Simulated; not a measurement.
**Run report: PbO$_{2}$, geometry relaxation (part 1 of 2)**

PbO$_{2}$ (P4₂/mnm, 6 atoms in the cell), computed with DFT PBEsol, scalar-relativistic, plane waves, PAW, no spin polarisation.

The structure derives from an entry of the Crystallography Open Database. Figures and captions count atoms from 1; the log counts them from 0 in places.

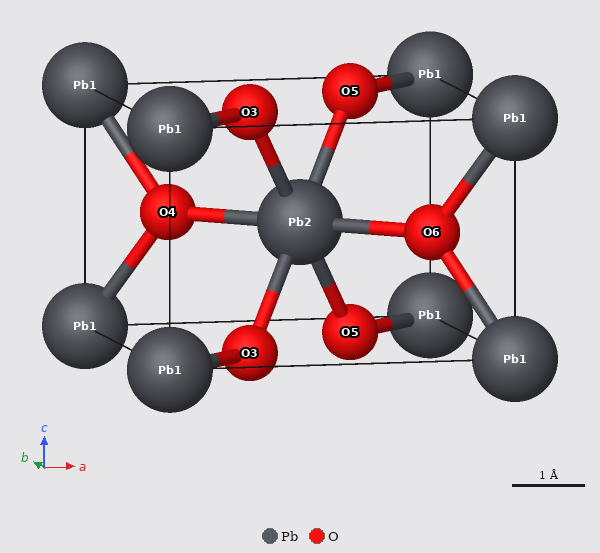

Figure 1. The structure as given in the input (ball-and-stick view of the cell of the calculation, seen slightly off an axis; atoms are numbered from 1 in the order of the input). An atom can appear more than once, as a periodic image.

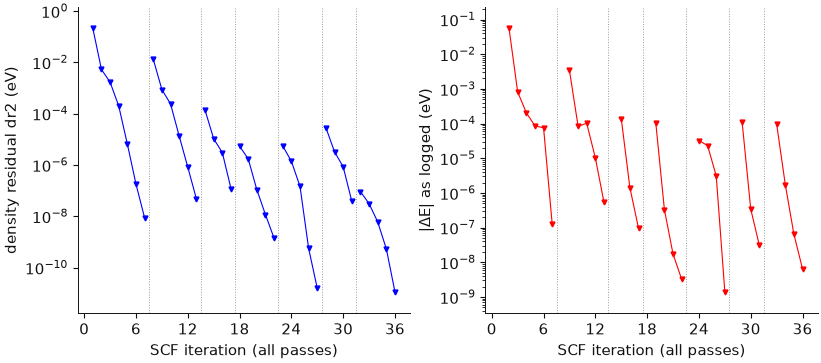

Figure 2. Convergence of the self-consistent field: density residual dr2 and size of the energy change against the SCF iteration. The dotted lines part the SCF passes of the relaxation: geometry steps, rejected trials and re-solves on a re-selected basis. The 7 passes take 4 to 7 iterations each, 36 in all.

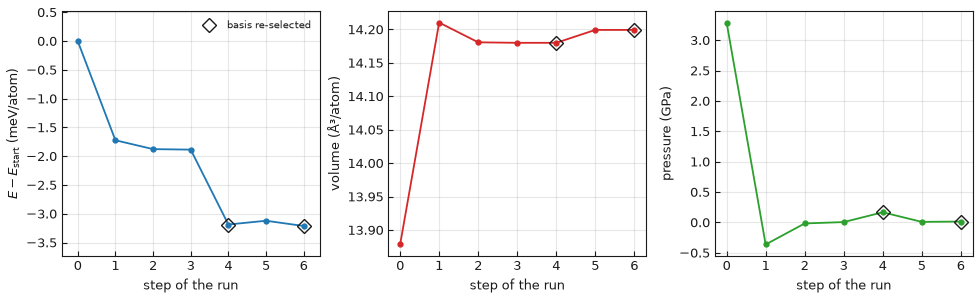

Figure 3. Progress of the relaxation, step by step (the first geometry is step 0 here and step 1 in the log).

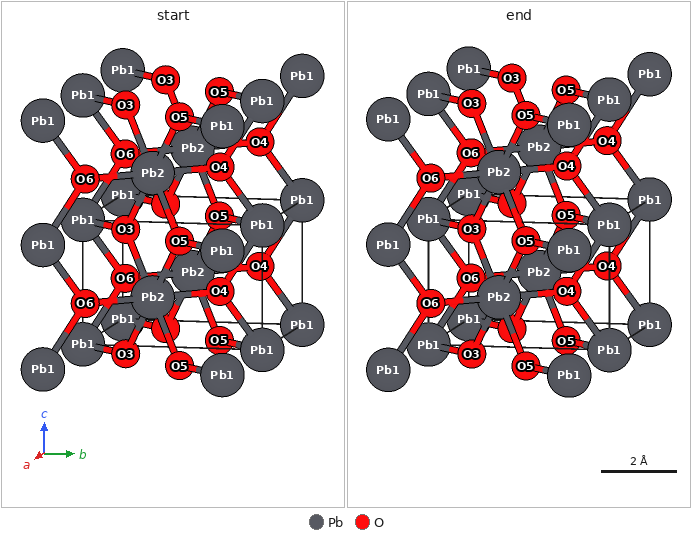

Figure 4. Before (left) and after (right) the relaxation, at one scale (ball-and-stick view of the cell of the calculation, repeated 2 × 1 × 2, seen slightly off an axis). The energy falls by 3.1 meV per atom in 4 geometry steps. Largest force component: 0.0034 eV/Å at the start, under 0.0001 eV/Å at the end. The pressure goes from 3.29 to 0.01 GPa. 1 further SCF at an unchanged geometry re-selected the plane-wave basis for the new cell. No atom moves by more than 0.005 Å relative to the cell. Cell: a = b 4.958 → 4.997 Å (+0.8 %), c 3.388 → 3.411 Å (+0.7 %). Volume +2.3 %. Among the contacts that change: Pb1–O3 2.154 → 2.174 Å, Pb1–O4 2.167 → 2.181 Å. The space group stays P4_2/mnm (No. 136). The energy change given includes the shifts at the re-selections in mid-walk, which come without any move. A last SCF at the same geometry on a re-selected plane-wave basis shifts the energy by −0.1 meV per atom. (Atoms are counted from 1 in the order of the input.)

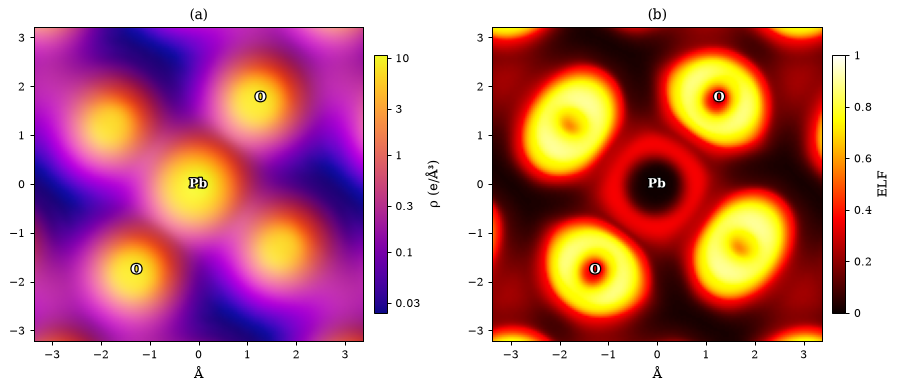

Figure 5. (a) valence charge density (pseudo); (b) ELF on the (111) plane of the conventional cell. The section cuts through Pb and O sites. Pb–O (2.17 Å): ρ is about 0.62 e/Å³ halfway; the ELF peaks at about 0.80 in the valence shell of O, 0.6 Å from its nucleus, and drops to about 0.20 between the two atoms. Away from the nuclei the density in this plane falls to 0.02 e/Å³ at its lowest. Core electrons are frozen (PAW), so the fields are smoothed inside the atomic spheres.

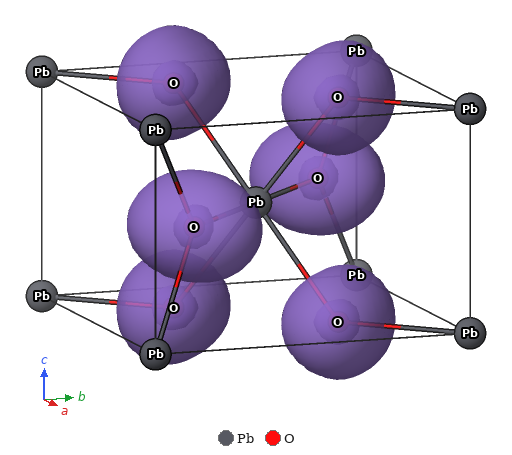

Figure 6. Isosurface of the ELF at 0.65 (purple), seen slightly off an axis. Core shells and regions of very low density are left out. Sticks mark near contacts. The outline is the cell set on symmetry axes. Along the contacts the grid gives the following. Pb–O (2.17 Å): the ELF peaks at about 0.80 in the valence shell of O, 0.6 Å from its nucleus, and drops to about 0.20 between the two atoms.

The input that produced these results follows, with the program's output.

Input:
```yaml
crystal:
  lattice:
    - [4.9577, 0.0, 0.0]
    - [0.0, 4.9577, 0.0]
    - [0.0, 0.0, 3.3879]
  atoms:
    - { symbol: Pb, position: [0.0, 0.0, 0.0] }
    - { symbol: Pb, position: [0.5, 0.5, 0.5] }
    - { symbol: O, position: [0.3072, 0.3072, 0.0] }
    - { symbol: O, position: [0.1928, 0.8072, 0.5] }
    - { symbol: O, position: [0.6928, 0.6928, 0.0] }
    - { symbol: O, position: [0.8072, 0.1928, 0.5] }
basis:
  ecutwfc: 420
kpoints:
  mp_grid: { grid: [8, 8, 10] }
hamiltonian:
  xc: pbesol
scf:
  occupations: { method: gaussian, width: 0.01 }
output:
  forces: true
  stress: true
  eigenvalues: true
  write_density: true
  write_potential: true
  elf: true
  volumetric_format: npy
relax:
  adjacent_minimum: "off"
  f_tol: 0.005
  max_steps: 80
  cell: { stress_tol: 0.05 }
```

Launched with:
```bash
dft run input.yaml --threads 1 --pin off --max-ram 2560MiB --backend cpu --events-out ev --progress --plain --runs-dir out
```

What the program printed:
```
Engine: dft, x86_64-unknown-linux-gnu
Pseudopotentials: kind: paw
Pseudopotential: Pb, paw, valence charge 14, recommended cutoff 420 eV (normal), Pb.paw
Pseudopotential: O, paw, valence charge 6, recommended cutoff 420 eV (normal), O.paw
Functional definition: PBEsol
  exchange = pbesol_x
  correlation = pbesol_c
Crystal: 6 atoms, lattice volume = 83.270 Å³
Basis set: ecut = 420 eV, 1623 PW (Γ), exchange–correlation on 72×72×48 points (8 copies of the dense FFT grid, shifted against one another)
Bands: 32, of which v1, the nominal top of the filled ones, is band 26 counted from 1 (25 counted from 0)
Symmetry: 16 space group operations
Space group: P42/mnm (ITA 136), of the structure as read, at distance tolerance 4.4e-5 Å
k-points: 90 of 640
Non-local potential: Pb, projectors of the file, l = 0: 2, l = 1: 2, l = 2: 2, l = 3: 2
Non-local potential: O, projectors of the file, l = 0: 2, l = 1: 2, l = 2: 1
PAW form: soft (Blöchl's): semilocal exchange-correlation on the pseudo side does not see the compensation charge
PAW frozen core: Pb, regenerated for the run's functional, and the local potential with it (the file was generated under x = pbe(κ = 0.804, μ = 0.2195149727645171), c = pbe(β = 0.06672455060314922))
PAW frozen core: O, regenerated for the run's functional, and the local potential with it (the file was generated under x = pbe(κ = 0.804, μ = 0.2195149727645171), c = pbe(β = 0.06672455060314922))
PAW one-centre angular grid: Pb, 590 points (default); XC on 64 Gauss nodes
PAW one-centre angular grid: O, 110 points (default); XC on 64 Gauss nodes
Initial density: superposition of atomic densities (neutral atoms: chi_scale 0, normalization atom), corrected by the library's trained network
Initial wavefunctions: pseudopotential atomic-orbital guess
Functional: x = pbesol(κ = 0.804, μ = 0.12345679012345678), c = pbesol(β = 0.046)
SCF iter   1: F=—  HF=-25748.309818 eV  |F-HF|=—  |Δ(HF+E_count)|=         —  Δρ=1.72e-2  dr2=2.10e-1  ethr=1.77e-3  ⟨swp⟩=7.4  Hψ=14089  notcnv=0
preconditioner: auto → Resta (q_TF=auto, 2.522 Å⁻¹)  ε∞=4.2  [insulator: Δε(μ)=0.014 eV  Ē_g=16.295 eV  σ=0.010 eV  W_gap=0.67  n_scr=18 (ndim 8)  ℏωp=29.3 eV  f_vac=0.054  D(μ)=0.49/eV (n_scr^D=0)  ε∞_Penn≈4.2]
SCF iter   2: F=—  HF=-25748.254226 eV  |F-HF|=—  |Δ(HF+E_count)|=   5.56e-2  Δρ=3.41e-3  dr2=5.26e-3  ethr=4.05e-4  ⟨swp⟩=2.9  Hψ=5037  notcnv=0  defer=154
SCF iter   3: F=—  HF=-25748.253410 eV  |F-HF|=—  |Δ(HF+E_count)|=   8.16e-4  Δρ=1.48e-3  dr2=1.68e-3  ethr=1.01e-5  ⟨swp⟩=4.0  Hψ=6349  notcnv=0  defer=154
SCF iter   4: F=—  HF=-25748.253617 eV  |F-HF|=—  |Δ(HF+E_count)|=   2.07e-4  Δρ=4.83e-4  dr2=1.98e-4  ethr=3.22e-6  ⟨swp⟩=3.0  Hψ=5372  notcnv=0  defer=154
SCF iter   5: F=—  HF=-25748.253703 eV  |F-HF|=—  |Δ(HF+E_count)|=   8.61e-5  Δρ=6.94e-5  dr2=6.50e-6  ethr=3.81e-7  ⟨swp⟩=3.0  Hψ=5453  notcnv=0  defer=154
SCF iter   6: F=—  HF=-25748.253628 eV  |F-HF|=—  |Δ(HF+E_count)|=   7.55e-5  Δρ=1.33e-5  dr2=1.78e-7  ethr=1.25e-8  ⟨swp⟩=2.8  Hψ=5385  notcnv=0  defer=154
SCF iter   7: F=-25748.253628 eV  HF=-25748.253628 eV  |F-HF|=5.20e-9  |Δ(HF+E_count)|=   1.26e-7  Δρ=2.90e-6  dr2=8.59e-9  ethr=1.92e-10  ⟨swp⟩=16.7  Hψ=24032  notcnv=0
SCF 1 converged in 7 iterations: F = -25748.253628 eV  dr2 = 8.59e-9
  greatest PAW one-centre occupation: 0.988 electrons in one spin orbital (limit 2), on the Pb atom at site 1 (counted from 0), in its partial waves of l = 2
relax step   1: F+E_penalty+E_count = -25748.25362768 eV  Δ(F+E_penalty+E_count) = +0.000e0 eV  max|allowed force component| = 3.408e-3 eV/Å  Δτ_max = 0.0000 Å  P = +3.290 GPa  Ω = 83.270 Å³  (7 SCF iters, dr2 threshold 1.00e-7 eV, accepted)
Crystal: 6 atoms, lattice volume = 85.261 Å³
Basis set: ecut = 420 eV, 1671 PW (Γ), exchange–correlation on 72×72×48 points (8 copies of the dense FFT grid, shifted against one another)
Initial density: handed on by an earlier stage of this run
Initial wavefunctions: those handed on with the density
iter 1 solved again at ethr=2.47e-5 eV; its pass at ethr=3.10e-3 eV (dr2=1.28e-2 eV) is discarded
SCF iter   1: F=—  HF=-25748.267544 eV  |F-HF|=—  |Δ(HF+E_count)|=         —  Δρ=4.26e-3  dr2=1.32e-2  ethr=2.47e-5  ⟨swp⟩=2.5  Hψ=18305  notcnv=0
preconditioner: auto → Resta (q_TF=auto, 2.512 Å⁻¹)  ε∞=4.2  [insulator: Δε(μ)=0.050 eV  Ē_g=16.108 eV  σ=0.010 eV  W_gap=1.00  n_scr=18 (ndim 8)  ℏωp=29.0 eV  f_vac=0.050  D(μ)=0.00/eV (n_scr^D=0)  ε∞_Penn≈4.2]
SCF iter   2: F=—  HF=-25748.264138 eV  |F-HF|=—  |Δ(HF+E_count)|=   3.41e-3  Δρ=1.29e-3  dr2=8.68e-4  ethr=2.47e-5  ⟨swp⟩=2.0  Hψ=4411  notcnv=0
SCF iter   3: F=—  HF=-25748.264055 eV  |F-HF|=—  |Δ(HF+E_count)|=   8.38e-5  Δρ=5.94e-4  dr2=2.39e-4  ethr=1.67e-6  ⟨swp⟩=2.7  Hψ=5013  notcnv=0
SCF iter   4: F=—  HF=-25748.263953 eV  |F-HF|=—  |Δ(HF+E_count)|=   1.02e-4  Δρ=1.23e-4  dr2=1.35e-5  ethr=4.60e-7  ⟨swp⟩=2.9  Hψ=5512  notcnv=0
SCF iter   5: F=—  HF=-25748.263963 eV  |F-HF|=—  |Δ(HF+E_count)|=   1.02e-5  Δρ=2.94e-5  dr2=8.19e-7  ethr=2.60e-8  ⟨swp⟩=3.0  Hψ=5432  notcnv=0
SCF iter   6: F=-25748.263964 eV  HF=-25748.263964 eV  |F-HF|=1.12e-8  |Δ(HF+E_count)|=   5.33e-7  Δρ=7.73e-6  dr2=4.71e-8  ethr=1.15e-9  ⟨swp⟩=12.8  Hψ=23355  notcnv=0
SCF 2 converged in 6 iterations: F = -25748.263964 eV  dr2 = 4.71e-8
relax step   2: F+E_penalty+E_count = -25748.26396379 eV  Δ(F+E_penalty+E_count) = -1.034e-2 eV  max|allowed force component| = 5.245e-3 eV/Å  Δτ_max = 0.0028 Å  P = -0.363 GPa  Ω = 85.261 Å³  energy of the carried Pulay correction = -7.628e-3 eV  (6 SCF iters, dr2 threshold 6.00e-7 eV, accepted)
Crystal: 6 atoms, lattice volume = 85.084 Å³
iter 1 solved again at ethr=2.90e-7 eV; its pass at ethr=3.10e-3 eV (dr2=1.51e-4 eV) is discarded
SCF iter   1: F=—  HF=-25748.265030 eV  |F-HF|=—  |Δ(HF+E_count)|=         —  Δρ=4.69e-4  dr2=1.37e-4  ethr=2.90e-7  ⟨swp⟩=3.2  Hψ=17041  notcnv=0
preconditioner: auto → Resta (q_TF=auto, 2.513 Å⁻¹)  ε∞=4.2  [insulator: Δε(μ)=0.048 eV  Ē_g=16.141 eV  σ=0.010 eV  W_gap=1.00  n_scr=18 (ndim 8)  ℏωp=29.0 eV  f_vac=0.046  D(μ)=0.00/eV (n_scr^D=0)  ε∞_Penn≈4.2]
SCF iter   2: F=—  HF=-25748.264891 eV  |F-HF|=—  |Δ(HF+E_count)|=   1.39e-4  Δρ=1.62e-4  dr2=1.04e-5  ethr=2.63e-7  ⟨swp⟩=2.0  Hψ=3906  notcnv=0
SCF iter   3: F=—  HF=-25748.264889 eV  |F-HF|=—  |Δ(HF+E_count)|=   1.42e-6  Δρ=7.65e-5  dr2=3.03e-6  ethr=2.00e-8  ⟨swp⟩=3.0  Hψ=5474  notcnv=0
SCF iter   4: F=-25748.264889 eV  HF=-25748.264889 eV  |F-HF|=6.03e-8  |Δ(HF+E_count)|=   9.59e-8  Δρ=1.42e-5  dr2=1.20e-7  ethr=1.15e-9  ⟨swp⟩=10.2  Hψ=25140  notcnv=0
SCF 3 converged in 4 iterations: F = -25748.264889 eV  dr2 = 1.20e-7
  greatest PAW one-centre occupation: 0.988 electrons in one spin orbital (limit 2), on the Pb atom at site 0 (counted from 0), in its partial waves of l = 2
relax step   3: F+E_penalty+E_count = -25748.26488945 eV  Δ(F+E_penalty+E_count) = -9.257e-4 eV  max|allowed force component| = 1.170e-2 eV/Å  Δτ_max = 0.0011 Å  P = -0.017 GPa  Ω = 85.084 Å³  energy of the carried Pulay correction = -6.994e-3 eV  (4 SCF iters, dr2 threshold 6.00e-7 eV, accepted)
Crystal: 6 atoms, lattice volume = 85.080 Å³
iter 1 solved again at ethr=1.01e-8 eV; its pass at ethr=3.10e-3 eV (dr2=5.23e-6 eV) is discarded
SCF iter   1: F=—  HF=-25748.265046 eV  |F-HF|=—  |Δ(HF+E_count)|=         —  Δρ=1.41e-4  dr2=5.41e-6  ethr=1.01e-8  ⟨swp⟩=2.3  Hψ=14916  notcnv=0
preconditioner: auto → Resta (q_TF=auto, 2.513 Å⁻¹)  ε∞=4.2  [insulator: Δε(μ)=0.048 eV  Ē_g=16.140 eV  σ=0.010 eV  W_gap=1.00  n_scr=18 (ndim 8)  ℏωp=29.0 eV  f_vac=0.047  D(μ)=0.00/eV (n_scr^D=0)  ε∞_Penn≈4.2]
SCF iter   2: F=—  HF=-25748.264941 eV  |F-HF|=—  |Δ(HF+E_count)|=   1.05e-4  Δρ=7.32e-5  dr2=1.71e-6  ethr=1.01e-8  ⟨swp⟩=1.0  Hψ=2882  notcnv=0
SCF iter   3: F=—  HF=-25748.264941 eV  |F-HF|=—  |Δ(HF+E_count)|=   3.27e-7  Δρ=1.24e-5  dr2=1.08e-7  ethr=3.28e-9  ⟨swp⟩=2.1  Hψ=4238  notcnv=0
SCF iter   4: F=—  HF=-25748.264941 eV  |F-HF|=—  |Δ(HF+E_count)|=   1.73e-8  Δρ=4.76e-6  dr2=1.15e-8  ethr=2.08e-10  ⟨swp⟩=2.1  Hψ=4372  notcnv=0
SCF iter   5: F=-25748.264941 eV  HF=-25748.264941 eV  |F-HF|=1.46e-11  |Δ(HF+E_count)|=   3.23e-9  Δρ=9.44e-7  dr2=1.38e-9  ethr=1.79e-11  ⟨swp⟩=9.4  Hψ=18206  notcnv=0
SCF 4 converged in 5 iterations: F = -25748.264941 eV  dr2 = 1.38e-9
relax step   4: F+E_penalty+E_count = -25748.26494055 eV  Δ(F+E_penalty+E_count) = -5.110e-5 eV  max|allowed force component| = 3.049e-3 eV/Å  Δτ_max = 0.0008 Å  P = +0.006 GPa  Ω = 85.080 Å³  energy of the carried Pulay correction = -6.977e-3 eV  (5 SCF iters, dr2 threshold 9.28e-9 eV, accepted)
Initial wavefunctions: pseudopotential atomic-orbital guess (no wavefunctions were taken with the density)
iter 1 solved again at ethr=6.36e-8 eV; its pass at ethr=3.10e-3 eV (dr2=3.30e-5 eV) is discarded
```

Timing: a run of the PBEsol cell relaxation behind this (6 atoms in its input) took 2.1 min of wall time on one thread of Arm Neoverse V1, with a peak memory of 0.44 GiB. The host was shared, so the time is rough. The program was a development build.
